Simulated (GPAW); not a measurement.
Two runs on LiF (Griceite).

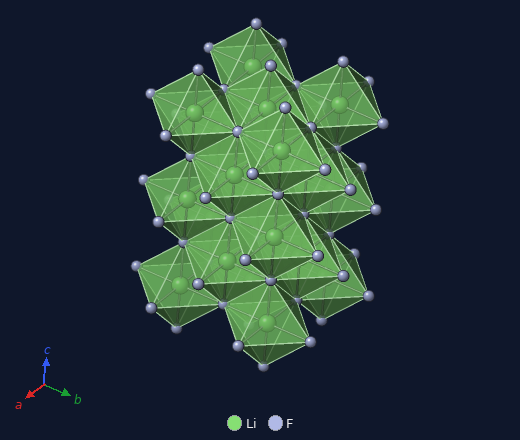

The structure (lithium green, fluorine light blue). 1×1×2 conventional cells are drawn. Some periodic images of atoms are drawn too.

```xyz
2
Lattice="0.0000 2.0140 2.0140 2.0140 0.0000 2.0140 2.0140 2.0140 0.0000" Properties=species:S:1:pos:R:3 pbc="T T T"
Li    0.0000    0.0000    0.0000
F     2.0140    2.0140    2.0140
```

The cell and positions come from the Crystallography Open Database and are kept as given unless a step says otherwise.

The first (GPAW, G0W0 on PBE, PAW, 6×6×6 mesh, 68 bands, screening to 150 eV, Godby-Needs plasmon pole) moved the gap on the mesh from 9.07 eV to 13.26 eV.

**Question.** What gap does the second give (GPAW, one-shot HSE06 on PBE, PAW, 6×6×6 mesh, static)?

11.31 eV, that is −1.95 eV from the first. A hybrid holds a fixed share of exchange, and no screening is computed.

Wall times in the study that this comes from, which may hold more runs than are used here (GPAW, LiF, 2 atoms, cutoff 600 eV), all on 4 MPI ranks of Arm Neoverse V1, shared host:

| run | level | k-mesh | bands | screening cutoff | frequencies | wall time |
| --- | --- | --- | --- | --- | --- | --- |
| SCF | PBE | 10×10×10 | – | – | – | 5.2 s |
| states at fixed density | PBE | 6×6×6 | 156 | – | – | 5 s |
| G0W0 | PBE | 6×6×6 | 68 | 150 eV | plasmon pole | 27 s |
| hybrid levels | HSE06 on PBE | 6×6×6 | – | – | – | 3.2 s |

Each time is that of one step. Some steps read the files of earlier runs, which need not all be listed here.

[Paths, hosts, dates, memory and timing lines, banners, echoed tables and standing remarks are left out of the program output.]

[Logs are printed without paths, hosts, clocks, repeated set-up lines and the standing remarks that a program may print on its own settings, such as how far it seeks lower states.]

[Runs of the session that timed out or met a known fault of the program may be left out.]

[Hosts, paths, dates, database ids (printed as entryN), source tags and the programs' standing remarks are cut or masked in the printed files.]
